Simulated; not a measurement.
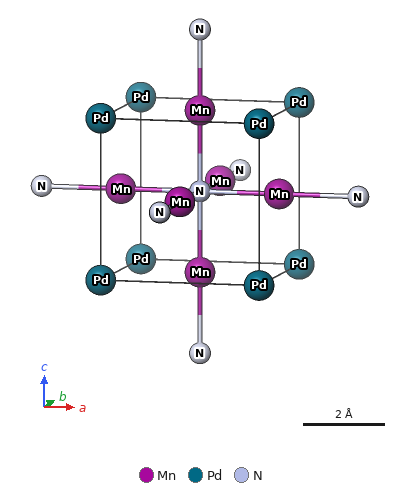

The structure (ball-and-stick view of the cell of the calculation, seen slightly off an axis; neighbours outside the cell are drawn fainter). An atom can appear more than once, as a periodic image.

# Single-point calculation of Mn3PdN (part 1 of 2)

System: Mn3PdN (Pm-3m, 5 atoms in the cell).
Method: DFT r2SCAN, scalar-relativistic, plane waves, PAW, spin-polarised.

The structure derives from an entry of the Crystallography Open Database. It belongs to a series of runs on one base structure; here: volume × 1.06. Figures and captions count atoms from 1; the log counts them from 0 in places.

### The input
```yaml
crystal:
  lattice:
    - [4.0729817434, 0.0, 0.0]
    - [0.0, 4.0729817434, 0.0]
    - [0.0, 0.0, 4.0729817434]
  atoms:
    - { symbol: Mn, position: [0.0, 0.5, 0.5], spin: 3.64 }
    - { symbol: Mn, position: [0.5, 0.0, 0.5], spin: 3.64 }
    - { symbol: Mn, position: [0.5, 0.5, 0.0], spin: 3.64 }
    - { symbol: Pd, position: [0.0, 0.0, 0.0], spin: 0.38 }
    - { symbol: "N", position: [0.5, 0.5, 0.5] }
basis:
  ecutwfc: 500
kpoints:
  mp_grid: { grid: [10, 10, 10] }
hamiltonian:
  xc: r2scan
scf:
  occupations: { method: gaussian, width: 0.1 }
output:
  forces: true
  stress: true
  eigenvalues: true
  populations: true
  write_density: true
  write_potential: true
  elf: true
  volumetric_format: npy
magnetization:
  spin_polarized: true
```

Launched with:
```bash
dft run input.yaml --threads 1 --pin off --max-ram 2560MiB --backend cpu --events-out ev --progress --plain --runs-dir out
```

### The program's output
```
Engine: dft, aarch64-unknown-linux-gnu
Pseudopotentials: kind: paw
Pseudopotential: Mn, paw, valence charge 15, recommended cutoff 500 eV (meta_gga), Mn.paw
Pseudopotential: Pd, paw, valence charge 18, recommended cutoff 500 eV (meta_gga), Pd.paw
Pseudopotential: N, paw, valence charge 5, recommended cutoff 500 eV (meta_gga), N.paw
Functional definition: r2SCAN
  parameter k0 = 0.174
  parameter k1 = 0.065
  parameter a1 = 4.9479
  exchange = r2scan_x(k0 = k0, k1 = k1, a1 = a1)
  correlation = r2scan_c
Crystal: 5 atoms, lattice volume = 67.567 Å³
Basis set: ecut = 500 eV, 1743 PW (Γ), exchange–correlation on 120×120×120 points (64 copies of the dense FFT grid, shifted against one another)
Bands: 48, of which v1, the nominal top of the filled ones, is band 34 counted from 1 (33 counted from 0)
Symmetry: 48 space group operations
Space group: Pm-3m (ITA 221), of the structure as read, at distance tolerance 4.1e-5 Å
Magnetic group: BNS 221.92 (UNI 1594), of the structure as read, at distance tolerance 4.1e-5 Å
k-points: 56 of 1000
Non-local potential: Mn, projectors of the file, l = 0: 3, l = 1: 2, l = 2: 3, l = 3: 1
Non-local potential: Pd, projectors of the file, l = 0: 2, l = 1: 2, l = 2: 2, l = 3: 1
Non-local potential: N, projectors of the file, l = 0: 2, l = 1: 2, l = 2: 1
PAW form: soft (Blöchl's): semilocal exchange-correlation on the pseudo side does not see the compensation charge
PAW frozen core: Mn, regenerated for the run's functional (the file was generated under x = pbe(κ = 0.804, μ = 0.2195149727645171), c = pbe(β = 0.06672455060314922))
PAW frozen core: Pd, regenerated for the run's functional (the file was generated under x = pbe(κ = 0.804, μ = 0.2195149727645171), c = pbe(β = 0.06672455060314922))
PAW frozen core: N, regenerated for the run's functional (the file was generated under x = pbe(κ = 0.804, μ = 0.2195149727645171), c = pbe(β = 0.06672455060314922))
PAW one-centre angular grid: Mn, 590 points (default); XC on 160 Gauss nodes
PAW one-centre angular grid: Pd, 590 points (default); XC on 160 Gauss nodes
PAW one-centre angular grid: N, 302 points (default); XC on 160 Gauss nodes
Initial density: superposition of atomic densities (chi_scale 0.1, normalization cell, long waves kept (reshape's long-wave potential 0.01 eV rms))
Starting moments: Σ|m| = 11.3 μB on 4 of 5 sites
Initial wavefunctions: pseudopotential atomic-orbital guess
Functional: x = r2scan, c = r2scan; τ floored in thin density (d = 2e-4 eV/Å³)
SCF iter   1: F=—  HF=-19086.915426 eV  |F-HF|=—  |Δ(HF+E_count)|=         —  Δρ=1.29e-1 (↑1.29e-1 ↓1.27e-1)  dr2=7.27e1  dr2_τ=6.17e-1  dr2_m=4.83e-1  M=10.876 μB ∫|m|=11.232 μB  β_m=1.00  ethr=3.10e-3  ⟨swp⟩=5.8  Hψ=17539  notcnv=0  defer=49
Mixer restart at iter 1: flushing history
preconditioner: auto → Kerker (q_TF=auto, 2.731 Å⁻¹)  [metal: Δε(μ)=0.006 eV  Ē_g=8.401 eV  σ=0.100 eV  W_gap=0.03  n_scr=26 (ndim 8)  ℏωp=27.1 eV  f_vac=0.000  D(μ)=5.73/eV (n_scr^D=80)]
spin=Collinear: Kerker preconditioning applied to the charge; magnetization (m = ρ↑ − ρ↓) channel mixes plain (no charge-response kernel on spin).
SCF iter   2: F=—  HF=-19083.811243 eV  |F-HF|=—  |Δ(HF+E_count)|=    3.10e0  Δρ=2.67e-2 (↑2.67e-2 ↓2.15e-2)  dr2=1.59e0  dr2_τ=2.51e-1  dr2_m=9.00e-2  M=11.266 μB ∫|m|=11.889 μB  β_m=1.00  ethr=3.10e-3  ⟨swp⟩=3.1  Hψ=12205  notcnv=0  defer=394  κ⁻¹=1.0e0(r=1)
SCF iter   3: F=—  HF=-19084.330890 eV  |F-HF|=—  |Δ(HF+E_count)|=   5.20e-1  Δρ=1.43e-2 (↑1.43e-2 ↓1.32e-2)  dr2=3.58e-1  dr2_τ=4.39e-3  dr2_m=6.38e-3  M=11.327 μB ∫|m|=12.111 μB  β_m=1.00  ethr=2.34e-3  ⟨swp⟩=2.0  Hψ=7515  notcnv=0  defer=406  κ⁻¹=8.0e-3(r=2)
SCF iter   4: F=—  HF=-19084.595189 eV  |F-HF|=—  |Δ(HF+E_count)|=   2.64e-1  Δρ=1.04e-2 (↑1.04e-2 ↓9.46e-3)  dr2=1.55e-1  dr2_τ=2.33e-3  dr2_m=4.08e-3  M=11.402 μB ∫|m|=12.247 μB  β_m=1.00  ethr=5.26e-4  ⟨swp⟩=2.0  Hψ=7152  notcnv=0  defer=406  κ⁻¹=3.7e-4(r=3)
SCF iter   5: F=—  HF=-19084.847519 eV  |F-HF|=—  |Δ(HF+E_count)|=         —  Δρ=4.82e-3 (↑4.82e-3 ↓3.07e-3)  dr2=3.48e-2  dr2_τ=5.53e-4  dr2_m=1.81e-3  M=11.566 μB ∫|m|=12.502 μB  β_m=1.00  ethr=2.28e-4  ⟨swp⟩=2.0  Hψ=9829  notcnv=0  defer=405
Mixer restart at iter 5: flushing history
SCF iter   6: F=—  HF=-19084.858106 eV  |F-HF|=—  |Δ(HF+E_count)|=   1.06e-2  Δρ=2.64e-3 (↑2.59e-3 ↓2.64e-3)  dr2=1.39e-2  dr2_τ=2.61e-4  dr2_m=6.47e-5  M=11.569 μB ∫|m|=12.509 μB  β_m=1.00  ethr=5.12e-5  ⟨swp⟩=1.5  Hψ=6393  notcnv=0  defer=404  κ⁻¹=1.0e0(r=1)
SCF iter   7: F=—  HF=-19084.879213 eV  |F-HF|=—  |Δ(HF+E_count)|=   2.11e-2  Δρ=1.98e-3 (↑1.65e-3 ↓1.98e-3)  dr2=5.08e-3  dr2_τ=1.13e-4  dr2_m=7.61e-5  M=11.577 μB ∫|m|=12.520 μB  β_m=1.00  ethr=2.04e-5  ⟨swp⟩=2.0  Hψ=7392  notcnv=0  defer=402  κ⁻¹=7.7e-2(r=2)
SCF iter   8: F=—  HF=-19084.888040 eV  |F-HF|=—  |Δ(HF+E_count)|=   8.83e-3  Δρ=1.36e-3 (↑1.12e-3 ↓1.36e-3)  dr2=2.78e-3  dr2_τ=4.69e-5  dr2_m=3.23e-5  M=11.585 μB ∫|m|=12.527 μB  β_m=1.00  ethr=7.46e-6  ⟨swp⟩=2.5  Hψ=8567  notcnv=0  defer=402  κ⁻¹=1.9e-2(r=3)
SCF iter   9: F=—  HF=-19084.894161 eV  |F-HF|=—  |Δ(HF+E_count)|=   6.12e-3  Δρ=4.39e-4 (↑4.39e-4 ↓4.17e-4)  dr2=4.63e-4  dr2_τ=4.84e-6  dr2_m=3.66e-6  M=11.598 μB ∫|m|=12.538 μB  β_m=1.00  ethr=4.09e-6  ⟨swp⟩=2.0  Hψ=8858  notcnv=0  defer=399  κ⁻¹=1.2e-3(r=4)
SCF iter  10: F=—  HF=-19084.894382 eV  |F-HF|=—  |Δ(HF+E_count)|=   2.21e-4  Δρ=2.38e-4 (↑2.18e-4 ↓2.38e-4)  dr2=9.06e-5  dr2_τ=1.48e-6  dr2_m=1.95e-6  M=11.598 μB ∫|m|=12.539 μB  β_m=1.00  ethr=6.81e-7  ⟨swp⟩=2.1  Hψ=7563  notcnv=0  defer=395  κ⁻¹=2.8e-4(r=5)
SCF iter  11: F=—  HF=-19084.894493 eV  |F-HF|=—  |Δ(HF+E_count)|=   1.11e-4  Δρ=1.28e-4 (↑1.25e-4 ↓1.28e-4)  dr2=2.87e-5  dr2_τ=3.09e-7  dr2_m=7.33e-7  M=11.598 μB ∫|m|=12.540 μB  β_m=1.00  ethr=1.33e-7  ⟨swp⟩=2.0  Hψ=9021  notcnv=0  defer=395  κ⁻¹=1.1e-4(r=6)
SCF iter  12: F=—  HF=-19084.894525 eV  |F-HF|=—  |Δ(HF+E_count)|=   3.18e-5  Δρ=6.63e-5 (↑6.07e-5 ↓6.63e-5)  dr2=1.01e-5  dr2_τ=9.50e-8  dr2_m=1.38e-7  M=11.599 μB ∫|m|=12.540 μB  β_m=1.00  ethr=4.22e-8  ⟨swp⟩=2.2  Hψ=8187  notcnv=0  defer=395  κ⁻¹=7.9e-5(r=7)
SCF iter  13: F=—  HF=-19084.894528 eV  |F-HF|=—  |Δ(HF+E_count)|=   2.89e-6  Δρ=3.40e-5 (↑3.40e-5 ↓3.11e-5)  dr2=2.30e-6  dr2_τ=2.08e-8  dr2_m=4.97e-8  M=11.599 μB ∫|m|=12.540 μB  β_m=1.00  ethr=1.49e-8  ⟨swp⟩=2.0  Hψ=7506  notcnv=0  defer=395  κ⁻¹=2.6e-5(r=8)
SCF iter  14: F=—  HF=-19084.894531 eV  |F-HF|=—  |Δ(HF+E_count)|=   2.97e-6  Δρ=2.25e-5 (↑2.06e-5 ↓2.25e-5)  dr2=8.44e-7  dr2_τ=9.91e-9  dr2_m=2.76e-8  M=11.599 μB ∫|m|=12.539 μB  β_m=1.00  ethr=3.39e-9  ⟨swp⟩=2.0  Hψ=8992  notcnv=0  defer=395  κ⁻¹=8.9e-6(r=8)
SCF iter  15: F=—  HF=-19084.894532 eV  |F-HF|=—  |Δ(HF+E_count)|=   1.05e-6  Δρ=1.31e-5 (↑8.28e-6 ↓1.31e-5)  dr2=2.17e-7  dr2_τ=3.65e-9  dr2_m=1.01e-8  M=11.599 μB ∫|m|=12.539 μB  β_m=1.00  ethr=1.24e-9  ⟨swp⟩=2.0  Hψ=9080  notcnv=0  defer=395  κ⁻¹=1.3e-5(r=8)
SCF iter  16: F=—  HF=-19084.894532 eV  |F-HF|=—  |Δ(HF+E_count)|=   1.24e-7  Δρ=4.71e-6 (↑3.75e-6 ↓4.71e-6)  dr2=2.30e-8  dr2_τ=8.59e-10  dr2_m=1.17e-9  M=11.599 μB ∫|m|=12.540 μB  β_m=1.00  ethr=3.20e-10  ⟨swp⟩=2.0  Hψ=7406  notcnv=0  defer=395  κ⁻¹=3.9e-6(r=8)
SCF iter  17: F=—  HF=-19084.894532 eV  |F-HF|=—  |Δ(HF+E_count)|=   9.31e-8  Δρ=2.82e-6 (↑2.82e-6 ↓2.73e-6)  dr2=8.55e-9  dr2_τ=3.28e-10  dr2_m=2.15e-10  M=11.599 μB ∫|m|=12.540 μB  β_m=1.00  ethr=3.39e-11  ⟨swp⟩=2.0  Hψ=9099  notcnv=0  defer=395  κ⁻¹=7.2e-6(r=8)
SCF iter  18: F=-19084.894532 eV  HF=-19084.894532 eV  |F-HF|=1.07e-9  |Δ(HF+E_count)|=   5.30e-8  Δρ=2.03e-6 (↑2.03e-6 ↓1.65e-6)  dr2=7.39e-9  dr2_τ=6.24e-11  dr2_m=6.33e-11  M=11.599 μB ∫|m|=12.540 μB  ethr=1.26e-11  ⟨swp⟩=11.1  Hψ=34704  notcnv=0
SCF 1 converged in 18 iterations: F = -19084.894532 eV  dr2 = 7.39e-9
  greatest PAW one-centre occupation: 1.004 electrons in one spin orbital (limit 2), on the Mn atom at site 2 (counted from 0), in its partial waves of l = 1
```

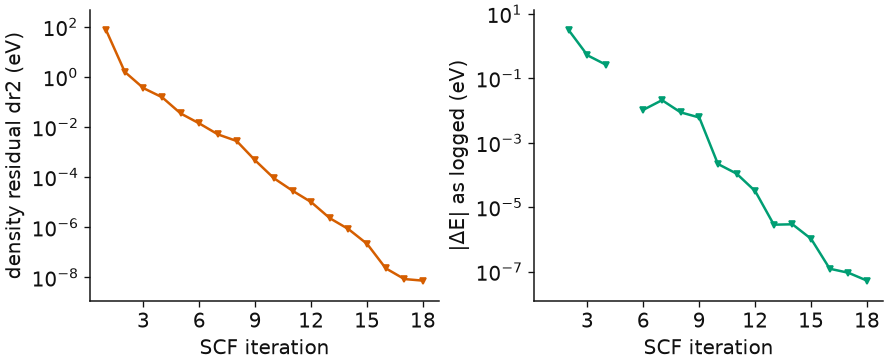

Convergence of the self-consistent field: density residual dr2 and size of the energy change against the SCF iteration. The residual falls at every step.

```
WARN: an SCF from ferrimagnetic starting moments (-3.84, 3.84, 3.84, 0.38, 0.00 Bohr magnetons, atom by atom) was not made, by what the run has read of turns of its moments that order reads lower: the deck asks for what bars it, or types moments that do (magnetization.spin_polarized, in the input reference, names some of the keys), or the run goes by scf.lower_state_search: light, the default, which as a rule tries one only behind a close that has lost an order of both signs, or on which an open d or half-filled 4f shell of a PAW file has lost a moment that was set nearer to Hund's than to what is left; or, under a Hubbard U, one that names an f shell that the input leaves bare beside given moments, or a larger moment for a shell of low spin that is given one. standard, with a start from the atoms, tries one behind each close (in a relaxation, ahead of its steps or at their end). To set out from that order, type those moments (crystal.atoms[].spin; where shells were raised to Hund's moment, beside crystal.symmetry.detect: false) under scf.lower_state_search: light. The bands of the close that named these starting moments, or of the one ahead of a search that led to it (under cold or Methfessel-Paxton smearing those of the Gaussian ahead of it) read a cost of -234.52 meV for the turn to them, carried on from a small turn (-234.52 by the pairs of d shells alone)
this state was not tested for a lower state beside it, because the mixer in use, unlike msr1, does not test its closes by its own steps (another_mixer; see scf.mixing.algorithm and scf.lower_state_search)
SCF converged after 18 iterations
Magnetization: 11.5992 μB (39.7996 up, 28.2004 down)
Absolute magnetization: 12.5420 μB (∫|ρ↑−ρ↓|, with the PAW one-centre terms)
Spin contamination: 0.4029 ħ² per cell (⟨S²⟩ above its minimum at these occupations)
Per-site moments (μB) at R_I (Å): [(3.4241333952501343, 0.8400524845762499), (3.424133395250132, 0.8400524845762499), (3.424133395250133, 0.8400524845762499), (0.3045414283164979, 1.1880136167929478), (-0.10187159940926052, 0.8400524845762499)]
Free energy (F): -19084.894532 eV
Harris-Foulkes:  -19084.894532 eV  (|F-HF|=1.07e-9)
Internal energy: -19084.871730 eV  (E = F + TS)
E sigma→0 (E₀):  -19084.883131 eV
Entropy (-TS):   -0.022802 eV (-4.560 meV/atom)
Fermi energy:    14.908613 eV
--- Per-component energies (eV) ---
  E_band       = -1001.068237
  E_kinetic    = 1544.789001
  E_local      = -7963.774360  (includes V_loc(G=0)·N_el)
  E_nonlocal   = 1011.240762
  E_hartree    = 3237.194300
  E_xc         = -543.407504
  E_vxc        = -794.124965  (∫ρ·V_xc dr)
  E_paw        = -7843.951619  (= ΣΔE_a)
  E_vpaw       = -1328.945739  (= ΣTr[D̂ρ^β])
  E_aug_tail   = 0.000115  (compensation charges beyond the density's cutoff)
  E_vtau       = 55.362467  (kinetic-family band-sum trace: ∫τ·v_τ [+ j·A + Jᵃ·Aᵃ] dr)
  E_ewald      = -8525.631646
  E_core_change = -1.330781  (= ΣΔE_core)
  E_smearing   = -0.022802  (= −TS)
  E_closure    = 0.000000  (closes the sum)
  Σ components = -19084.894532   (vs F -19084.894532, Δ=0.00e0)
```

Run time: the r2SCAN single point behind this (5 atoms in its input) took 93 s of wall time on one thread of Arm Neoverse V1, with a peak memory of 0.73 GiB. The host was shared, and the program was a development build.
